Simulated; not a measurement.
# Relaxation around Rb on the Zn site in ZnO

Rb on the Zn site in ZnO, a crystal with space group P6₃mc: neutral, in a supercell of 72 atoms whose total spin moment was set to 1 μB. The atoms were relaxed with r²SCAN.

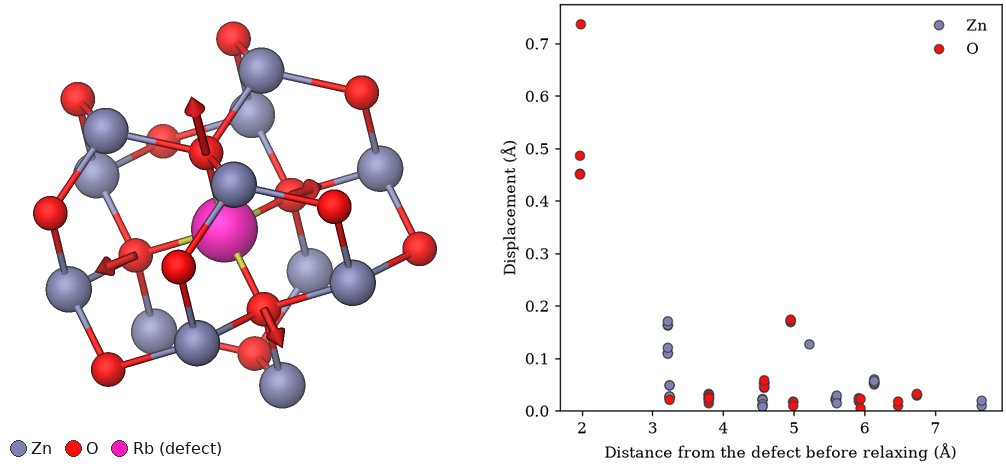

Left: the surroundings of the defect before relaxing, with arrows 2 times as long as the displacements. Right: how far each other atom moves.

The nearest neighbours of the Rb atom are four O. Their distance from it grows from 1.97 to 2.51 Å on average. They don't all do so alike: afterwards they lie between 2.49 and 2.55 Å away. Rb itself leaves the site's centre by 0.17 Å. The largest displacement of another atom is 0.74 Å; beyond 4.9 Å, half the shortest distance between a defect and its periodic image, no atom moves by more than 0.18 Å.

Cost of the run (relaxation of atoms, r2SCAN, spin-polarised, RbZn35O36, 72 atoms, k-mesh 1×1×1, cutoff 500 eV): 14 min of wall time on 4 threads of Arm Neoverse V1, shared host.
